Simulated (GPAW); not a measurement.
# Cl K-edge XANES of InCl (Cmcm), part 2 of 3

What does one-electron theory with a core hole give for the Cl K edge of InCl (Cmcm)?

GPAW 26.7.0; X-ray absorption from dipole matrix elements to empty bands, plane-wave PAW LDA.

So far. Step 2 (Ground state of the crystal): The mesh shows a gap of 1.09 eV, so the hole is first treated in a charged cell, without the excited electron. Step 3 (Spectrum without a core hole, Cl atom 3): Main maxima below 24 eV (height): 2.3 eV (2.30), 9.7 eV (0.89) and 18.5 eV (1.16). A K edge sees empty p states on the absorber.

## 5. Spectrum with FCH, Cl atom 3

The holes are 7.9 Å apart. In GPAW the data set carries the hole's charge, so charge=0 means a charged cell and charge=-1 a neutral one. The excited electron is left out and a uniform background balances the charge. After the field has converged, empty bands are computed with the density fixed and the dipole matrix elements are summed.

xas.py reads:

```python
import numpy as np
from ase import Atoms
from ase.parallel import parprint, paropen
from gpaw import GPAW, PW, FermiDirac, Mixer, MixerDif, setup_paths
from gpaw.test import gen
setup_paths.insert(0, '.')
gen('Cl', name='fch1s', xcname='LDA', corehole=(1, 0, 1), write_xml=True)
from gpaw.mpi import world
world.barrier()

atoms = Atoms('In8Cl8',
    cell=[[2.16343599, -6.10763665, 4.43369647],
     [2.16343599, 6.10763665, 4.43369647],
     [-8.65374395, 0, 0]],
    scaled_positions=[[0.23469874, 0.01530126, 0.8125],
     [0.73469874, 0.51530126, 0.0625],
     [0.23469874, 0.01530126, 0.3125],
     [0.73469874, 0.51530126, 0.5625],
     [0.26530126, 0.48469874, 0.9375],
     [0.76530126, 0.98469874, 0.1875],
     [0.26530126, 0.48469874, 0.4375],
     [0.76530126, 0.98469874, 0.6875],
     [0.0345731, 0.7154269, 0.9375],
     [0.5345731, 0.2154269, 0.1875],
     [0.0345731, 0.7154269, 0.4375],
     [0.5345731, 0.2154269, 0.6875],
     [0.4654269, 0.7845731, 0.8125],
     [0.9654269, 0.2845731, 0.0625],
     [0.4654269, 0.7845731, 0.3125],
     [0.9654269, 0.2845731, 0.5625]],
    pbc=True)
atoms.calc = calc = GPAW(legacy_gpaw=True, mode=PW(430), xc='LDA', setups={8: 'fch1s'},
    kpts={'size': (2, 2, 2), 'gamma': True}, occupations=FermiDirac(0.02),
    charge=0, mixer=Mixer(0.1, 5, 50), maxiter=150,
    convergence={'density': 0.0001}, txt='scf.txt')
energy = atoms.get_potential_energy() + calc.get_reference_energy()
ef = calc.get_fermi_level()
out = dict(energy=energy, fermi=ef, forces=atoms.get_forces().tolist())
parprint(f'all-electron energy {energy:.4f} eV, Fermi level {ef:.4f} eV')
ev = np.array([[calc.get_eigenvalues(k, s) for k in range(len(calc.get_ibz_k_points()))] for s in range(calc.get_number_of_spins())])
out['homo'], out['lumo'], out['counts'] = ev[ev < ef].max(), ev[ev > ef].min(), sorted(set((ev < ef).sum((0, 2)).tolist()))
out['filled'] = (ev[:, 0] < ef).sum(1).tolist()

from ase.units import Ha
from gpaw.xas import dipole_matrix_elements
nb = int(calc.get_number_of_electrons() / 2) + 281
top, nb = nb, nb + 8 + nb // 12
nscf = calc.fixed_density(kpts={'size': (2, 2, 2), 'gamma': True}, nbands=nb,
    convergence={'bands': top, 'eigenstates': 1e-5}, maxiter=60, txt='nscf.txt')
cell = atoms.cell.array
ops = [cell.T @ U.T @ np.linalg.inv(cell.T) for U in nscf.wfs.kd.symmetry.op_scc]
filled = [80]  # bands filled in the ground state, by spin
E = np.arange(-6, 34, 0.1)
fwhm = np.interp(E, [4, 25], [0.9, 3.5])
Y, X, zero, highest = 0, 0, 1e9, 1e9
for spin in range(nscf.get_number_of_spins()):
    wfs = nscf.wfs
    A = dipole_matrix_elements(wfs.setups[8])
    eps = np.zeros((wfs.kd.nibzkpts, nb))
    d = np.zeros((3, A.shape[1], wfs.kd.nibzkpts, nb), complex)
    for kpt in wfs.kpt_u:
        if kpt.s == spin and 8 in kpt.P_ani:
            eps[kpt.k] = kpt.eps_n * Ha
            d[:, :, kpt.k] = (kpt.weight * wfs.nspins / 2) ** 0.5 * np.inner(A, kpt.P_ani[8])
    world.sum(eps)
    world.sum(d)
    T = np.einsum('amkn,bmkn->abkn', d, d.conj()).real
    T = sum(np.einsum('ai,ijkn,bj->abkn', R, T, R) for R in ops) / len(ops)
    empty = np.ones_like(eps, bool) & (np.arange(nb) >= filled[spin])
    zero, highest = min(zero, eps[empty].min()), min(highest, eps[:, top - 1].min())
    lines = [(eps, T, empty)] if spin == 0 else lines + [(eps, T, empty)]
for eps, T, empty in lines:
    f = np.einsum('aakn->akn', T).reshape(3, -1)
    x = eps.ravel() - zero
    w = np.interp(x, E, fwhm) / 2.35482
    g = np.exp(-0.5 * ((E[:, None] - x) / w) ** 2) / (w * (2 * np.pi) ** 0.5)
    Y = Y + (f * empty.ravel()) @ g.T
    X = X + (f * ~empty.ravel()) @ g.T
out.update(E=E.round(2).tolist(), xas=Y.tolist(), xes=X.tolist(), zero=zero, valid=highest - zero, nk=len(eps), nb=nb)
for i in range(0, len(E), 10):
    parprint(f'{E[i]:7.2f}', *(f'{v:10.3e}' for v in Y[:, i]))
import json
with paropen('out.json', 'w') as f:
    json.dump(out, f)
```

Launch:

```
$ OMP_NUM_THREADS=1 mpirun -n 4 gpaw python xas.py
```

Numbers of over 12 decimals in the logs are rounded to 6 here.

Log:

```text
Input parameters:
  convergence: {density: 0.0001}
  kpts: {gamma: True,
         size: (2, 2, 2)}
  maxiter: 150
  mixer: {backend: pulay,
          beta: 0.1,
          method: separate,
          nmaxold: 5,
          weight: 50}
  mode: {ecut: 430.0,
         name: pw}
  occupations: {fixmagmom: False,
                name: fermi-dirac,
                width: 0.02}
  setups: {8: fch1s}

Initialize ...

[... PAW data sets ...]

Reference energy: -1375991.291468  # eV

Spin-paired calculation

[... convergence settings ...]
Symmetries present (total): 1
  [... symmetry matrices ...]

8 k-points: 2 x 2 x 2 Monkhorst-Pack grid + [1/4,1/4,1/4]
8 k-points in the irreducible part of the Brillouin zone
       k-points in crystal coordinates                weights
   0:     0.00000000    0.00000000    0.00000000          1/8
   1:     0.00000000    0.00000000    0.50000000          1/8
   2:     0.00000000    0.50000000    0.00000000          1/8
   3:     0.00000000    0.50000000    0.50000000          1/8
   4:     0.50000000    0.00000000    0.00000000          1/8
   5:     0.50000000    0.00000000    0.50000000          1/8
   6:     0.50000000    0.50000000    0.00000000          1/8
   7:     0.50000000    0.50000000    0.50000000          1/8

Wave functions: Plane wave expansion
  Cutoff energy: 430.000 eV
  Number of coefficients (min, max): 9474, 9546
  Pulay-stress correction: 0.000000 eV/Ang^3 (de/decut=0.000000)
  Using FFTW library
  Wavefunction extrapolation:
    Improved wavefunction reuse through dual PAW basis

Occupation numbers: Fermi-Dirac:
  width: 0.0200  # eV

Eigensolver
   Davidson(niter=2)

Densities:
  Coarse grid: 40*40*42 grid
  Fine grid: 80*80*84 grid
  Total Charge: 1.000000

Density mixing:
  Method: separate
  Backend: pulay
  Linear mixing parameter: 0.1
  old densities: 5
  Width of damping distribution: 1.1
  Damping of long wavelength oscillations: 50

[... Hamiltonian set-up ...]
Number of atoms: 16
Number of atomic orbitals: 104
Number of bands in calculation: 100
Number of valence electrons: 160
Bands to converge: occupied

... initialized

Initializing position-dependent things.

Density initialized from atomic densities
Creating initial wave functions:
  100 bands from LCAO basis set

                     In         In

                Cl         Cl
             Cl        Cl
                    In        In
           In        In
                  Cl        Cl
              Cl         Cl

         In         In

Atomic positions and initial magnetic moments

Positions:
   0 In    -6.490308   -1.340000    1.108424    ( 0.0000,  0.0000,  0.0000)
   1 In     2.163436   -1.340000    5.542121    ( 0.0000,  0.0000,  0.0000)
   2 In    -2.163436   -1.340000    1.108424    ( 0.0000,  0.0000,  0.0000)
   3 In    -2.163436   -1.340000    5.542121    ( 0.0000,  0.0000,  0.0000)
   4 In    -6.490308    1.340000    3.325272    ( 0.0000,  0.0000,  0.0000)
   5 In     2.163436    1.340000    7.758969    ( 0.0000,  0.0000,  0.0000)
   6 In    -2.163436    1.340000    3.325272    ( 0.0000,  0.0000,  0.0000)
[...]
13 Cl     2.163436   -4.158408    5.542121    ( 0.0000,  0.0000,  0.0000)
  14 Cl     0.000000    1.949229    5.542121    ( 0.0000,  0.0000,  0.0000)
  15 Cl    -2.163436   -4.158408    5.542121    ( 0.0000,  0.0000,  0.0000)

Unit cell:
           periodic     x           y           z      points  spacing
  1. axis:    yes    2.163436   -6.107637    4.433696    40     0.1794
  2. axis:    yes    2.163436    6.107637    4.433696    40     0.1794
  3. axis:    yes   -8.653744    0.000000    0.000000    42     0.1852

  Lengths:   7.851200   7.851200   8.653744
  Angles:  105.995080 105.995080 102.141769

Effective grid spacing dv^(1/3) = 0.1911

iter:   1   -76.113201
iter:   2   -74.128756   -1.63  -1.29
iter:   3   -71.794162   -1.42  -1.40
iter:   4   -71.617774   -2.51  -1.67
iter:   5   -71.541504   -2.70  -1.84
iter:   6   -71.500485   -3.26  -2.06
iter:   7   -71.496883c  -3.80  -2.37
iter:   8   -71.494945c  -4.75  -2.77
iter:   9   -71.494273c  -4.58  -2.87
iter:  10   -71.494329c  -5.84  -3.20
iter:  11   -71.494262c  -6.10  -3.39
iter:  12   -71.494259c  -6.54  -3.58
iter:  13   -71.494254c  -6.54  -3.68
iter:  14   -71.494255c  -7.45c -4.07c

Converged after 14 iterations.

Dipole moment: (-0.982561, 1.296618, -0.597441) |e|*Ang

Energy contributions relative to reference atoms: (reference = -1375991.291468)

Kinetic:        +96.822493
Potential:     -118.137689
External:        +0.000000
XC:             -52.226159
Entropy (-ST):   -0.000000
Local:           +2.047100
SIC:             +0.000000
--------------------------
Free energy:    -71.494255
Extrapolated:   -71.494255

Showing only first 2 kpts
 Kpt  Band  Eigenvalues  Occupancy
  0    78      2.16100    2.00000
  0    79      2.26619    2.00000
  0    80      4.61893    0.00000
  0    81      4.74117    0.00000

  1    78      2.46567    2.00000
  1    79      2.55837    2.00000
  1    80      4.61402    0.00000
[...]
Fermi level: 3.69359

Gap: 1.538 eV
Transition (v -> c):
  (s=0, k=4, n=79, [0.50, 0.00, 0.00]) -> (s=0, k=4, n=80, [0.50, 0.00, 0.00])
No difference between direct/indirect transitions

Forces in eV/Ang:
  0 In    0.47362   -0.18927    0.44925
  1 In   -0.47362   -0.18927   -0.44925
  2 In   -0.44655   -0.08833    0.47853
  3 In    0.44655   -0.08833   -0.47853
  4 In    0.00001   -0.95237   -0.00000
  5 In   -0.06429    0.26831    0.00794
  6 In    0.00001    0.17114   -0.00000
[...]
13 Cl    0.09873    0.08441    0.10439
 14 Cl    0.09480   -0.02476   -0.05878
 15 Cl   -0.09480   -0.02476    0.05878
Scalar-relativistic atomic LDA calculation for Cl (Chlorine, Z=17)
Core hole in 1s state (1s occupation: 1.0)
450 radial gridpoints.
|------------------------------------------------|
|------------------------------------------------|
[... the atom generator's iteration count ...]

Energy contributions:
-------------------------
Kinetic:     +356.732518
XC:           -22.239746
Potential:   -690.338691
-------------------------
Total:       -355.845919

state      eigenvalue         ekin         rmax
-----------------------------------------------
1s^1.0 :  -107.726002   141.772241        0.059
2s^2.0 :   -10.972790    23.767707        0.349
2p^6.0 :    -8.968435    23.615349        0.282
3s^2.0 :    -1.303438     4.240034        1.185
3p^5.0 :    -0.820961     3.450540        1.257
-----------------------------------------------
(units: Bohr and Hartree)

Generating PAW setup
Kinetic energy of the core from tauc = 331.998599
Cutoffs:
rc(s)=1.500
rc(p)=1.500
rc(d)=1.500
rc(vbar)=1.350
rc(comp)=1.500
rc(nct)=1.500

Kinetic energy of the core states: 330.999752
Charge: 1.0
Core electrons: 9.0
Valence electrons: 7.0
Pseudo-core charge: 0.090694
Shape function alpha=4.444
Pseudo-electron charge 7.494753
state    eigenvalue         norm
--------------------------------
3s(2) :    -1.303438     1.198160
*s    :    -0.303438
3p(5) :    -0.820961     1.001548
*p    :     0.179039
*d    :     0.000000
--------------------------------

Diagonalizing with gridspacing h=0.050

state   all-electron     PAW
-------------------------------
3s:      -1.303438    -1.304343
3p:      -0.820961    -0.822054
*d:                   -0.151956
*f:                   -0.015229
-------------------------------
all-electron energy -1376062.7857 eV, Fermi level 3.6936 eV
[...]
31.00  1.438e-06  1.345e-06  1.677e-06
  32.00  1.462e-06  1.357e-06  1.658e-06
  33.00  1.621e-06  1.438e-06  1.654e-06
```

The job ended after 11 min (4 MPI ranks of Arm Neoverse N1, shared host; peak memory 0.73 GiB; 44 min of CPU time).

The Cl K spectrum, Cl atom 3, full core hole (charged cell) (energy from the lowest empty level; intensity scaled to a mean of 1 over the first 20 eV; polarised curves are means over the symmetry-equivalent atoms):

| E (eV) | isotropic | ε ∥ x | ε ∥ y | ε ∥ z |
| --- | --- | --- | --- | --- |
| -2.0 | 0.00 | 0.00 | 0.00 | 0.00 |
| -0.5 | 0.07 | 0.02 | 0.10 | 0.10 |
| 1.0 | 1.30 | 1.47 | 1.46 | 0.98 |
| 2.5 | 1.02 | 1.18 | 0.82 | 1.05 |
| 4.0 | 0.78 | 1.13 | 0.51 | 0.71 |
| 5.5 | 0.47 | 0.23 | 0.88 | 0.31 |
| 7.0 | 0.48 | 0.27 | 0.82 | 0.33 |
| 8.5 | 0.87 | 0.66 | 1.18 | 0.76 |
| 10.0 | 0.95 | 1.23 | 0.68 | 0.95 |
| 11.5 | 1.11 | 1.14 | 0.80 | 1.39 |
| 13.0 | 1.13 | 1.29 | 0.98 | 1.10 |
| 14.5 | 1.17 | 1.29 | 0.99 | 1.22 |
| 16.0 | 1.25 | 1.19 | 1.11 | 1.44 |
| 17.5 | 1.25 | 1.21 | 1.23 | 1.29 |
| 19.0 | 1.16 | 1.18 | 1.15 | 1.14 |
| 20.5 | 1.00 | 1.01 | 1.06 | 0.94 |
| 22.0 | 0.96 | 0.89 | 1.17 | 0.81 |
| 23.5 | 1.04 | 0.89 | 1.32 | 0.91 |
| 25.0 | 1.11 | 0.96 | 1.38 | 1.00 |
| 26.5 | 1.06 | 1.06 | 1.16 | 0.97 |
| 28.0 | 0.99 | 1.10 | 0.91 | 0.97 |
| 29.5 | 0.93 | 0.96 | 0.82 | 1.00 |
| 31.0 | 0.88 | 0.85 | 0.80 | 0.99 |

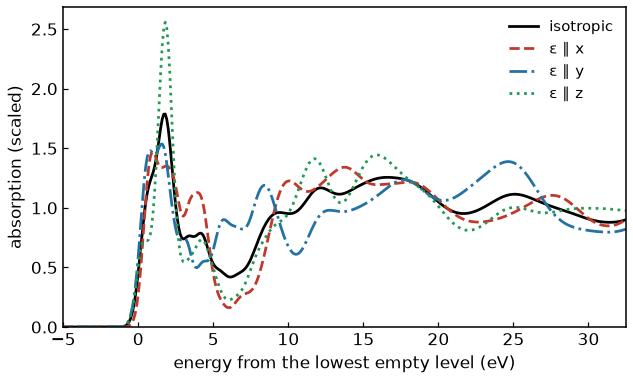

The Cl K edge, Cl atom 3, full core hole (charged cell): main maxima at 1.8, 12.2 and 16.6 eV.

Main maxima below 24 eV (height): 1.8 eV (1.79), 4.1 eV (0.79), 12.2 eV (1.17) and 16.6 eV (1.26). 

The hole costs E(hole) − E(ground) = 2821.08 eV, and the lowest empty level of the hole cell on the spectrum's mesh lies at 4.59 eV, which puts the zero at 2825.67 eV. One term is added: -17.80 eV, since the hole is spin-paired here and a spin-polarised one costs that much less in the free atom (computed apart). The photon energy is then 2807.87 eV. The functional and the charged cell's background leave an error in such absolute values: in the free atom LDA prices this hole 9.7 eV below PBE (computed apart), and PBE is itself good to a few eV.

## 6. Excitation energy, Cl atom 3

With the excited electron kept in the cell the system stays neutral, and the energy difference is an excitation energy by itself. In a small cell that electron takes up a good share of the lowest empty band, or all of one, which shifts the value from the true onset.

Changed against the first core-hole run: core hole to XCH, with the smearing that suits a partly filled band.

scf.py reads:

```python
import numpy as np
from ase import Atoms
from ase.parallel import parprint, paropen
from gpaw import GPAW, PW, FermiDirac, Mixer, MixerDif, setup_paths
from gpaw.test import gen
setup_paths.insert(0, '.')
gen('Cl', name='fch1s', xcname='LDA', corehole=(1, 0, 1), write_xml=True)
from gpaw.mpi import world
world.barrier()

atoms = Atoms('In8Cl8',
    cell=[[2.16343599, -6.10763665, 4.43369647],
     [2.16343599, 6.10763665, 4.43369647],
     [-8.65374395, 0, 0]],
    scaled_positions=[[0.23469874, 0.01530126, 0.8125],
     [0.73469874, 0.51530126, 0.0625],
     [0.23469874, 0.01530126, 0.3125],
     [0.73469874, 0.51530126, 0.5625],
     [0.26530126, 0.48469874, 0.9375],
     [0.76530126, 0.98469874, 0.1875],
     [0.26530126, 0.48469874, 0.4375],
     [0.76530126, 0.98469874, 0.6875],
     [0.0345731, 0.7154269, 0.9375],
     [0.5345731, 0.2154269, 0.1875],
     [0.0345731, 0.7154269, 0.4375],
     [0.5345731, 0.2154269, 0.6875],
     [0.4654269, 0.7845731, 0.8125],
     [0.9654269, 0.2845731, 0.0625],
     [0.4654269, 0.7845731, 0.3125],
     [0.9654269, 0.2845731, 0.5625]],
    pbc=True)
atoms.calc = calc = GPAW(legacy_gpaw=True, mode=PW(430), xc='LDA', setups={8: 'fch1s'},
    kpts={'size': (2, 2, 2), 'gamma': True}, occupations=FermiDirac(0.04),
    charge=-1, mixer=Mixer(0.1, 5, 50), maxiter=150,
    convergence={'density': 0.0001}, txt='scf.txt')
energy = atoms.get_potential_energy() + calc.get_reference_energy()
ef = calc.get_fermi_level()
out = dict(energy=energy, fermi=ef, forces=atoms.get_forces().tolist())
parprint(f'all-electron energy {energy:.4f} eV, Fermi level {ef:.4f} eV')
ev = np.array([[calc.get_eigenvalues(k, s) for k in range(len(calc.get_ibz_k_points()))] for s in range(calc.get_number_of_spins())])
out['homo'], out['lumo'], out['counts'] = ev[ev < ef].max(), ev[ev > ef].min(), sorted(set((ev < ef).sum((0, 2)).tolist()))
out['filled'] = (ev[:, 0] < ef).sum(1).tolist()
import json
with paropen('out.json', 'w') as f:
    json.dump(out, f)
```

Launch:

```
$ OMP_NUM_THREADS=1 mpirun -n 4 gpaw python scf.py
```

Log:

```text
Input parameters:
  charge: -1
  convergence: {density: 0.0001}
  kpts: {gamma: True,
         size: (2, 2, 2)}
  maxiter: 150
  mixer: {backend: pulay,
          beta: 0.1,
          method: separate,
          nmaxold: 5,
          weight: 50}
  mode: {ecut: 430.0,
         name: pw}
  occupations: {fixmagmom: False,
                name: fermi-dirac,
                width: 0.04}
  setups: {8: fch1s}

Initialize ...

[...]
3s(2) :    -1.303438     1.198160
*s    :    -0.303438
3p(5) :    -0.820961     1.001548
*p    :     0.179039
*d    :     0.000000
--------------------------------

Diagonalizing with gridspacing h=0.050

state   all-electron     PAW
-------------------------------
3s:      -1.303438    -1.304343
3p:      -0.820961    -0.822054
*d:                   -0.151956
*f:                   -0.015229
-------------------------------
all-electron energy -1376058.1790 eV, Fermi level 4.6904 eV
[key lines of the parts left out:]
Converged after 16 iterations.
Dipole moment: (-0.927746, 1.245384, -0.603087) |e|*Ang
Free energy:    -66.899119
Fermi level: 4.69039
```

Run time: 1.8 min. Hardware: 4 MPI ranks; peak memory 0.39 GiB.

The total-energy difference is 2825.68 eV. With the free-atom term of -17.80 eV for this edge, the photon energy is 2807.88 eV.

## 7. Spectrum with HCH, Cl atom 3

The holes are 7.9 Å apart. The data set carries half a charge, which charge=0 leaves uncompensated but for the background. Half a hole is Slater's transition state, a compromise that weakens the attraction. After the field has converged, empty bands are computed with the density fixed and the dipole matrix elements are summed.

Changed against the first core-hole run: core hole from full to half.

xas.py, as its differences from that of step 5:

```diff
@@ -6,3 +6,3 @@
 setup_paths.insert(0, '.')
-gen('Cl', name='fch1s', xcname='LDA', corehole=(1, 0, 1), write_xml=True)
+gen('Cl', name='hch1s', xcname='LDA', corehole=(1, 0, 0.5), write_xml=True)
 from gpaw.mpi import world
@@ -31,3 +31,3 @@
     pbc=True)
-atoms.calc = calc = GPAW(legacy_gpaw=True, mode=PW(430), xc='LDA', setups={8: 'fch1s'},
+atoms.calc = calc = GPAW(legacy_gpaw=True, mode=PW(430), xc='LDA', setups={8: 'hch1s'},
     kpts={'size': (2, 2, 2), 'gamma': True}, occupations=FermiDirac(0.02),
```

Launch:

```
$ OMP_NUM_THREADS=1 mpirun -n 4 gpaw python xas.py
```

Log:

```text
Input parameters:
  convergence: {density: 0.0001}
  kpts: {gamma: True,
         size: (2, 2, 2)}
  maxiter: 150
  mixer: {backend: pulay,
          beta: 0.1,
          method: separate,
          nmaxold: 5,
          weight: 50}
  mode: {ecut: 430.0,
         name: pw}
  occupations: {fixmagmom: False,
                name: fermi-dirac,
                width: 0.02}
  setups: {8: hch1s}

Initialize ...

[...]
*p    :     0.446985
*d    :     0.000000
--------------------------------

Diagonalizing with gridspacing h=0.050

state   all-electron     PAW
-------------------------------
3s:      -1.016569    -1.017370
3p:      -0.553015    -0.553825
*d:                   -0.016623
*f:                    0.032295
-------------------------------
all-electron energy -1377495.7942 eV, Fermi level 3.8565 eV
[...]
32.00  1.521e-06  1.452e-06  1.729e-06
  33.00  1.616e-06  1.493e-06  1.691e-06
[key lines of the parts left out:]
Converged after 14 iterations.
Dipole moment: (-0.472447, 0.647261, -0.308281) |e|*Ang
Free energy:    -62.689769
Fermi level: 3.85651
```

The job ended after 11 min (4 MPI ranks; peak memory 0.73 GiB; 45 min of CPU time).

| E (eV) | first run | this run |
| --- | --- | --- |
| -2.0 | 0.00 | 0.00 |
| -1.0 | 0.00 | 0.00 |
| 0.0 | 0.46 | 0.39 |
| 1.0 | 1.30 | 1.36 |
| 2.0 | 1.66 | 2.04 |
| 3.0 | 0.74 | 0.88 |
| 4.0 | 0.78 | 0.93 |
| 5.0 | 0.53 | 0.63 |
| 6.0 | 0.42 | 0.44 |
| 7.0 | 0.48 | 0.45 |
| 8.0 | 0.73 | 0.66 |
| 9.0 | 0.94 | 0.89 |
| 10.0 | 0.95 | 0.88 |
| 11.0 | 1.03 | 0.93 |
| 12.0 | 1.16 | 1.05 |
| 13.0 | 1.13 | 1.04 |
| 14.0 | 1.14 | 1.07 |
| 15.0 | 1.20 | 1.13 |
| 16.0 | 1.25 | 1.18 |
| 17.0 | 1.25 | 1.21 |
| 18.0 | 1.23 | 1.21 |
| 19.0 | 1.16 | 1.16 |
| 20.0 | 1.05 | 1.06 |
| 21.0 | 0.97 | 0.96 |
| 22.0 | 0.96 | 0.92 |
| 23.0 | 1.00 | 0.95 |
| 24.0 | 1.07 | 1.02 |
| 25.0 | 1.11 | 1.08 |
| 26.0 | 1.09 | 1.07 |
| 27.0 | 1.04 | 1.03 |
| 28.0 | 0.99 | 0.98 |
| 29.0 | 0.95 | 0.93 |
| 30.0 | 0.91 | 0.88 |
| 31.0 | 0.88 | 0.84 |
| 32.0 | 0.88 | 0.82 |

The scaled spectrum changes by 10 % r.m.s. The highest intensity below 16 eV goes from 1.8 eV (1.79) to 1.8 eV (2.10).

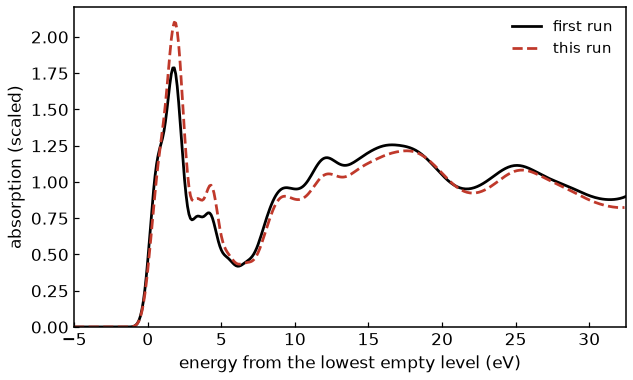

The effect of the change (core hole from full to half).

[end of part 2 of 3]

[Banner, clock and machine lines of the logs are left out without a mark of their own.]

[Logs are printed without paths, hosts, clocks, repeated set-up lines and the standing remarks that a program may print on its own settings, such as how far it seeks lower states.]

[Hosts, paths, dates, database ids (printed as entryN), source tags and the programs' standing remarks are cut or masked in the printed files.]

[Lists of maxima count a maximum above −3 eV only where it reaches 4 % of the highest in the window and stands out from its surroundings by 2 % of it (1.5 % where it reaches 55 %); shoulders and weaker maxima are passed over, and of the rest the first, up to two pre-edge ones and the few strongest are named.]
